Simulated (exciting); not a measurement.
# The Cl K edge of Li₅NCl₂ from the Bethe–Salpeter equation

Li₅NCl₂, trigonal, space group R3̄m (No. 166), with a = 3.615 Å and c = 28.452 Å. The absorbing Cl atom has six Li at 2.49 to 2.55 Å as nearest neighbours. The Cl K edge comes from the Bethe–Salpeter equation on LDA bands in exciting, an all-electron program, with 37 empty bands on 3 × 3 × 3 k-points and a Lorentzian half width of 0.45 eV. One curve leaves out the interaction between the excited electron and the core hole.

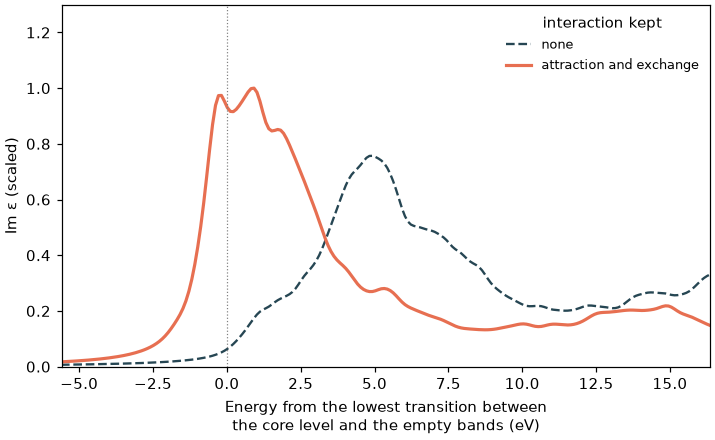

In the range drawn the curve without any interaction is highest at 4.9 eV, the one with the full interaction at −0.2 and 0.9 eV. Of the absorption drawn, the part below 3 eV rises from 13 to 57 %: the attraction between the electron and the hole moves weight down. The first bright line lies 1.7 eV below the plot's zero: there the electron is bound to the core hole, though the broadening merges the line with its neighbours. On 27 k-points such energies aren't converged. Leaving out the exchange part of the interaction changes the curve by at most 1 % of its height. Fine structure above the first lines is partly a ripple of the mesh. Absolute edge energies aren't given, since Kohn–Sham levels miss them by far. The structure is taken as given: this run doesn't tell whether it is the form that the compound takes at room conditions.

Unless a measurement is named, the values are calculated.

Measured cost of this study's runs, whether or not they are used above (exciting, LDA, LAPW, Li5NCl2, 8 atoms, k-mesh 3×3×3), on shared hosts:

| run | empty bands | hardware | runs | wall time |
| --- | --- | --- | --- | --- |
| SCF | – | 4 MPI ranks of Intel Xeon at 2.70GHz | 2 | 84 to 93 s each |
| core-level BSE | 37 | 4 MPI ranks of Intel Xeon at 2.70GHz | 1 | 34 min |
| independent-particle core spectrum, from stored matrix elements | 37 | 4 threads of Intel Xeon at 2.70GHz | 1 | 3 s |
| core-level BSE without exchange, from stored matrix elements | 37 | 4 threads of Intel Xeon at 2.70GHz | 1 | 14 s |

Each time is that of one step. Some steps read the files of earlier runs, which need not all be listed here.
